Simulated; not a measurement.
**Run report: SiH₄F₄, nudged elastic band**

- system: SiH₄F₄
- method: RKS PBE0-D4/def2-SVP

Figures and captions count atoms from 1; the log counts them from 0 in places.

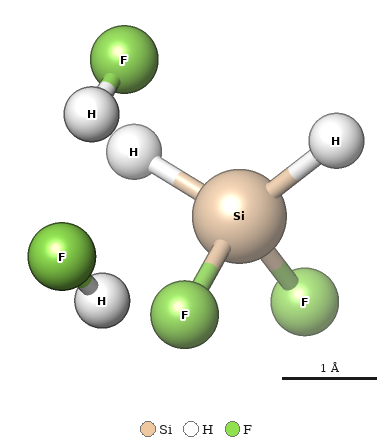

**Figure 1.** The starting structure (ball-and-stick view, seen at a tilt).

The input:
```yaml
crystal:
  periodic: [false, false, false]
  atoms:
    - {symbol: Si, position_ang: [-1.246057, 0.252648, -0.402035]}
    - {symbol: H, position_ang: [-1.366646, 1.097026, 0.792216]}
    - {symbol: F, position_ang: [-0.425308, -1.084566, -0.007352]}
    - {symbol: F, position_ang: [-2.694255, -0.277066, -0.778732]}
    - {symbol: H, position_ang: [-0.644758, 0.831190, -1.609304]}
    - {symbol: H, position_ang: [1.817208, 0.493521, 0.491271]}
    - {symbol: F, position_ang: [1.316481, 1.251294, 0.257706]}
    - {symbol: H, position_ang: [1.183947, -1.399635, 0.510076]}
    - {symbol: F, position_ang: [2.059288, -1.164313, 0.746251]}
basis:
  gaussian: {orbitals: def2-SVP}
hamiltonian: {xc: pbe0, dispersion: d4}
neb:
  images: 3
  climbing: immediate
  max_iterations: 25
  initial_path: idpp
  final_atoms:
    - {symbol: Si, position_ang: [-0.767824, 0.590519, -1.141714]}
    - {symbol: H, position_ang: [-0.666255, -1.482572, 1.676733]}
    - {symbol: F, position_ang: [-0.789370, -0.922217, -1.555733]}
    - {symbol: F, position_ang: [-1.857217, 0.838442, -0.040409]}
    - {symbol: H, position_ang: [-0.972314, 1.460904, -2.295387]}
    - {symbol: H, position_ang: [1.910617, 0.223941, 0.726469]}
    - {symbol: F, position_ang: [0.649455, 0.891649, -0.493639]}
    - {symbol: H, position_ang: [0.067014, -1.376215, 1.774081]}
    - {symbol: F, position_ang: [2.425794, -0.224350, 1.349698]}
```

Machine: 4 threads of Arm Neoverse V2, 23 GiB of memory available, shared host.

Run as:
```bash
dft run in.yaml --threads 4 --pin off --events-out ev --progress --plain --max-ram 9574MiB
```

Log:
```
Functional definition: PBE0
  name "PBE0"
  cite "Adamo & Barone, J. Chem. Phys. 110, 6158 (1999) doi:10.1063/1.478522"
  cite "Perdew, Burke & Ernzerhof, Phys. Rev. Lett. 77, 3865 (1996) doi:10.1103/PhysRevLett.77.3865"
  parent pbe
  parameter a = 0.25
  parameter kappa = 0.804
  parameter beta = 0.06672455060314922
  exchange = (1 - a)*pbe_x(kappa = kappa, mu = beta*pi^2/3) + a*exact_x
  correlation = pbe_c(beta = beta)
945 factors; integrals over basis functions are off by at most 4.2e-4 eV
mean field evaluation 1: about -18785.1724 eV, gradient 5.0e1 eV
mean field evaluation 2: about -18782.8316 eV, gradient 6.5e1 eV
mean field evaluation 4: about -18788.7662 eV, gradient 1.5e0 eV
mean field evaluation 8: about -18788.7796 eV, gradient 7.0e-2 eV
mean field -18788.77956902 eV, -690.4749136693 hartree, gradient 1.3e-5 eV, S^2 0.000000; 0 other end points of the search recorded, 0 dependent functions left out
the calculation of the forces begins
reference -18788.77959058 eV, -690.4749144617 hartree; 27, 27 occupied and 67, 67 virtual orbitals, 945 factors
949 factors; integrals over basis functions are off by at most 8.7e-4 eV
mean field evaluation 16: about -18785.4332 eV, gradient 5.2e1 eV
mean field -18789.39467892 eV, -690.4975185412 hartree, gradient 2.9e-5 eV, S^2 0.000000; 0 other end points of the search recorded, 0 dependent functions left out
[... from here on the field's lines of each further geometry are left out, up to the last ...]
WARN: NEB end point (image 0): max|allowed force component| = 1.020e0 eV/Å (the criterion of neb.relax_end_points is 1.000e-2). That is over neb.f_tol: it is no minimum, so the barrier can be far off. Relax it first
WARN: NEB end point (image 4): max|allowed force component| = 1.125e0 eV/Å (the criterion of neb.relax_end_points is 1.000e-2). That is over neb.f_tol: it is no minimum, so the barrier can be far off. Relax it first
NEB iter   1: max|band force component| = 5.492e0 eV/Å  barrier→ = 8.1016 eV  barrier← = 8.7158 eV  CI = image 2  Δτ_max = 0.2000 Å  (129 SCF iters)
NEB iter   2: max|band force component| = 4.652e0 eV/Å  barrier→ = 6.6830 eV  barrier← = 7.2971 eV  CI = image 2  Δτ_max = 0.2000 Å  (91 SCF iters)
NEB iter   3: max|band force component| = 1.673e1 eV/Å  barrier→ = 5.4622 eV  barrier← = 6.0764 eV  CI = image 2  Δτ_max = 0.1008 Å  (90 SCF iters)
NEB iter   4: max|band force component| = 7.783e0 eV/Å  barrier→ = 4.9831 eV  barrier← = 5.5973 eV  CI = image 2  Δτ_max = 0.2000 Å  (82 SCF iters)
NEB iter   5: max|band force component| = 3.275e0 eV/Å  barrier→ = 3.9987 eV  barrier← = 4.6129 eV  CI = image 2  Δτ_max = 0.2000 Å  (85 SCF iters)
NEB iter   6: max|band force component| = 2.760e0 eV/Å  barrier→ = 2.9557 eV  barrier← = 3.5698 eV  CI = image 2  Δτ_max = 0.2000 Å  (85 SCF iters)
NEB iter   7: max|band force component| = 2.658e0 eV/Å  barrier→ = 2.2856 eV  barrier← = 2.8997 eV  CI = image 2  Δτ_max = 0.2000 Å  (81 SCF iters)
NEB iter   8: max|band force component| = 2.117e0 eV/Å  barrier→ = 1.6788 eV  barrier← = 2.2930 eV  CI = image 2  Δτ_max = 0.1912 Å  (83 SCF iters)
NEB iter   9: max|band force component| = 1.470e0 eV/Å  barrier→ = 1.3749 eV  barrier← = 1.9890 eV  CI = image 2  Δτ_max = 0.1665 Å  (87 SCF iters)
NEB iter  10: max|band force component| = 7.670e-1 eV/Å  barrier→ = 1.1932 eV  barrier← = 1.8074 eV  CI = image 2  Δτ_max = 0.1120 Å  (83 SCF iters)
NEB iter  11: max|band force component| = 6.331e-1 eV/Å  barrier→ = 1.1422 eV  barrier← = 1.7564 eV  CI = image 2  Δτ_max = 0.0528 Å  (83 SCF iters)
NEB iter  12: max|band force component| = 3.796e-1 eV/Å  barrier→ = 1.1052 eV  barrier← = 1.7194 eV  CI = image 2  Δτ_max = 0.0463 Å  (81 SCF iters)
NEB iter  13: max|band force component| = 2.015e-1 eV/Å  barrier→ = 1.0898 eV  barrier← = 1.7039 eV  CI = image 2  Δτ_max = 0.0881 Å  (84 SCF iters)
NEB iter  14: max|band force component| = 1.940e-1 eV/Å  barrier→ = 1.0786 eV  barrier← = 1.6928 eV  CI = image 2  Δτ_max = 0.0502 Å  (76 SCF iters)
NEB iter  15: max|band force component| = 1.327e-1 eV/Å  barrier→ = 1.0689 eV  barrier← = 1.6831 eV  CI = image 2  Δτ_max = 0.0575 Å  (81 SCF iters)
NEB iter  16: max|band force component| = 8.732e-2 eV/Å  barrier→ = 1.0617 eV  barrier← = 1.6759 eV  CI = image 2  Δτ_max = 0.0285 Å  (82 SCF iters)
NEB iter  17: max|band force component| = 6.293e-2 eV/Å  barrier→ = 1.0580 eV  barrier← = 1.6722 eV  CI = image 2  Δτ_max = 0.0285 Å  (77 SCF iters)
the calculation of the forces begins
reference -18788.39284377 eV, -690.4607017786 hartree; 27, 27 occupied and 67, 67 virtual orbitals, 945 factors
these checks for a lower state are left out or cut short: stability, starts, cluster_reference, orbital_swaps, neighbouring_geometries, increment
948 factors; integrals over basis functions are off by at most 1.4e-3 eV
mean field -18787.71961188 eV, -690.4359609628 hartree, gradient 6.7e-7 eV, S^2 0.000000; 0 other end points of the search recorded, 0 dependent functions left out
the calculation of the forces begins
reference -18787.71963202 eV, -690.4359617031 hartree; 27, 27 occupied and 67, 67 virtual orbitals, 948 factors
NEB iter  18: max|band force component| = 4.856e-2 eV/Å  barrier→ = 1.0568 eV  barrier← = 1.6710 eV  CI = image 2  CI's point: of a kind that is not told: the force calls were inconclusive, a negative curvature could not be distinguished from the path's own, the only one lies far off the path, or fixed occupations may fill a level only in part  Δτ_max = 0.0000 Å  (1839 SCF iters)
```

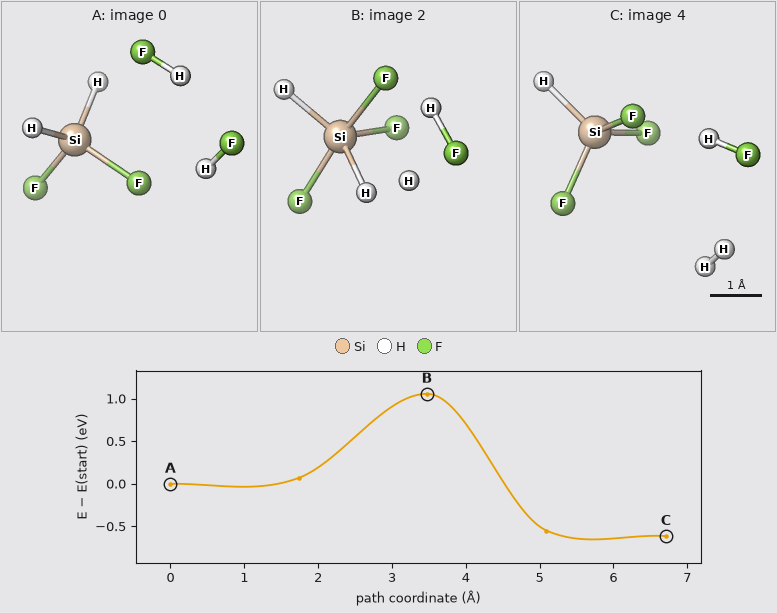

**Figure 2.** Images of the last band (counted from 0; ball-and-stick, seen at a tilt) above the energy along the path; the line is a cubic interpolation that uses the forces. The highest image is number 2, 1.057 eV above the start and 1.671 eV above the end (the climbing image); the end lies 0.614 eV below the start. The path is 6.71 Å long. The band converged in 18 iterations. The end points carry forces over 0.1 eV/Å, so they aren't fully relaxed minima and the barriers are approximate.

```
Total energy: -18787.82234156 eV, -690.4397362091 hartree
Atom 0 at    -0.603477     0.041278    -0.700639 Å, force     0.004727     0.024712    -0.029803 eV/Å
Atom 1 at    -0.648039     0.074344     0.937286 Å, force     0.001728     0.013550     0.038847 eV/Å
Atom 2 at    -0.083609    -1.412451    -1.164209 Å, force     0.004862    -0.000249     0.007715 eV/Å
Atom 3 at    -2.193930    -0.260806    -0.487176 Å, force     0.010602    -0.010296    -0.011229 eV/Å
Atom 4 at    -0.709621     1.147586    -1.665083 Å, force    -0.006489     0.003982     0.002572 eV/Å
Atom 5 at     1.526604     0.178765     0.608428 Å, force    -0.048592    -0.004721    -0.029065 eV/Å
Atom 6 at     1.133454     0.589210    -0.457139 Å, force     0.007490    -0.026737     0.025687 eV/Å
Atom 7 at     0.211699    -0.130799     1.327309 Å, force     0.007231    -0.013499    -0.009660 eV/Å
Atom 8 at     1.366818    -0.227027     1.601319 Å, force     0.018439     0.013258     0.004936 eV/Å
Dipole moment:     0.196521     0.305024     0.239434 e Å
```

The last band as extended XYZ (Å, eV, eV/Å):
```
9
Properties=species:S:1:pos:R:3:forces:R:3 image=0 energy=-18788.87914
Si   -1.2461    0.2526   -0.4020    0.5069   1.0203   0.0392
H    -1.3666    1.0970    0.7922   -0.0172   0.0791   0.1106
F    -0.4253   -1.0846   -0.0074    0.5560  -0.7653   0.2519
F    -2.6943   -0.2771   -0.7787   -0.9287  -0.3465  -0.2408
H    -0.6448    0.8312   -1.6093    0.0507   0.0542  -0.1152
H     1.8172    0.4935    0.4913   -0.0045  -0.1286   0.0127
F     1.3165    1.2513    0.2577   -0.0867  -0.0480  -0.0207
H     1.1839   -1.3996    0.5101   -0.0530   0.0331  -0.0198
F     2.0593   -1.1643    0.7463   -0.0236   0.1018  -0.0181
9
Properties=species:S:1:pos:R:3:forces:R:3 image=1 energy=-18788.80979
Si   -0.9768    0.1685   -0.5331   -0.0756   0.0278   0.0322
H    -0.8685    0.6617    0.8518   -0.0575   0.1519  -0.0254
F    -0.0582   -1.2020   -0.5631    0.0076   0.0250   0.1597
F    -2.4810   -0.4037   -0.6791   -0.0613  -0.0339  -0.0600
H    -0.7461    1.0456   -1.6905    0.0105  -0.0451  -0.0303
H     1.6100    0.4940    0.4491    0.0145   0.0723  -0.0240
F     1.3591    0.9889   -0.3165    0.0567   0.0796   0.0304
H     0.7908   -1.0998    0.9454    0.1181  -0.2009  -0.0844
F     1.3706   -0.6531    1.5360   -0.0130  -0.0768   0.0018
9
Properties=species:S:1:pos:R:3:forces:R:3 image=2 energy=-18787.82232
Si   -0.6035    0.0413   -0.7006    0.0047   0.0247  -0.0298
H    -0.6480    0.0743    0.9373    0.0017   0.0135   0.0388
F    -0.0836   -1.4125   -1.1642    0.0049  -0.0002   0.0077
F    -2.1939   -0.2608   -0.4872    0.0106  -0.0103  -0.0112
H    -0.7096    1.1476   -1.6651   -0.0065   0.0040   0.0026
H     1.5266    0.1788    0.6084   -0.0486  -0.0047  -0.0291
F     1.1335    0.5892   -0.4571    0.0075  -0.0267   0.0257
H     0.2117   -0.1308    1.3273    0.0072  -0.0135  -0.0097
F     1.3668   -0.2270    1.6013    0.0184   0.0133   0.0049
9
Properties=species:S:1:pos:R:3:forces:R:3 image=3 energy=-18789.42783
Si   -0.5083    0.1234   -1.2007    0.0319   0.0306  -0.1630
H    -0.9033   -0.2151    1.5286   -0.0716  -0.0692   0.1969
F     0.0069   -1.3683   -1.4239   -0.0082   0.0046  -0.0748
F    -1.9183    0.0515   -0.4544    0.0796   0.1177   0.0443
H    -0.6660    0.9193   -2.4122   -0.0018  -0.0764  -0.2256
H     1.6245    0.2229    0.9246    0.0369   0.0034   0.0673
F     0.6516    0.8627   -0.3454   -0.1640   0.0675   0.0227
H    -0.1779   -0.3087    1.7314   -0.0980  -0.0484   0.1296
F     1.8907   -0.2876    1.6521    0.1953  -0.0298   0.0027
9
Properties=species:S:1:pos:R:3:forces:R:3 image=4 energy=-18789.49331
Si   -0.4494    0.2799   -1.4005    0.0750   0.4122  -0.9853
H    -1.0905   -1.0782    1.7612   -0.4563  -0.1051  -0.1589
F    -0.3991   -1.2873   -1.4414    0.0396  -1.1248  -0.0146
F    -1.7719    0.7342   -0.6894   -0.9473   0.3195   0.5283
H    -0.3443    0.8507   -2.7397    0.0133   0.0511  -0.1095
H     1.6759    0.4595    1.0993   -0.0271   0.0077  -0.0398
F     0.7696    0.7773   -0.5139    0.8537   0.3236   0.6556
H    -0.4020   -0.9240    2.0076    0.5227   0.1481   0.1326
F     2.0117    0.1879    1.9169   -0.0734  -0.0323  -0.0084
```

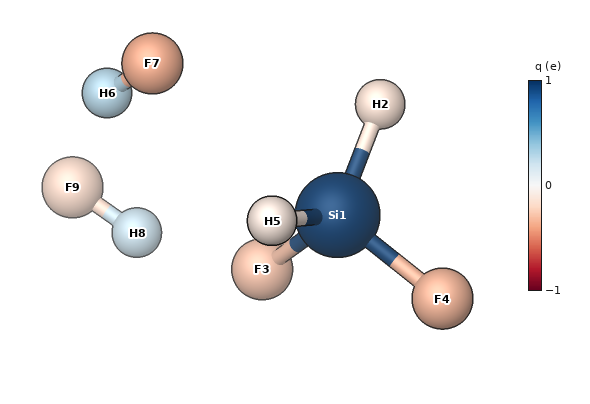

**Figure 3.** Mulliken charges, as the colour of each atom (ball-and-stick view, seen at a tilt; atoms are numbered from 1 in the order of the input). By element: Si +0.97, H −0.16 to +0.32 and F −0.39 to −0.23 e.

Key numbers:

| quantity | value |
| --- | --- |
| outcome | converged |
| barrier, forward | 1.057 eV |
| barrier, backward | 1.671 eV |
| dipole moment (one image of the band) | 2.09 D |
| wall time | 95 s (CPU time 5.8 min) |
| peak memory | 0.46 GiB |
